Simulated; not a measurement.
# How PtGe reflects light

PtGe (space group Pnma, No. 62), a = 5.719 Å, b = 3.697 Å and c = 6.084 Å. The run used PBE, from independent transitions between the bands, on a mesh of 4 × 6 × 4 k-points. The carriers enter as a Drude term with a damping of 0.03 eV, which is set by hand. The field points along the crystal's 5.72 Å period.

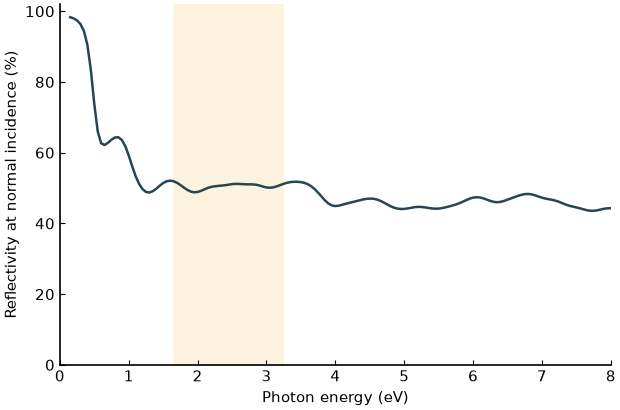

At 0.5 eV the metal reflects 74 % of the light. Within the visible range (shaded) the value runs between 49 and 52 %. The carriers alone would have a plasma energy of 4.2 eV; transitions between bands shape the curve as well.

The mesh is coarse for a metal, so the part at low energy may not be settled. Local fields are left out. Spin–orbit coupling, sizeable for Pt, isn't included.

Unless a measurement is named, the values are calculated.

The run (SCF and optical response, PBE, GePt, 8 atoms, k-mesh 4×6×4, cutoff 420 eV, dense mesh 4×6×4) took 4.5 min on 4 threads of AMD EPYC 9R14 (Zen 4), shared host.
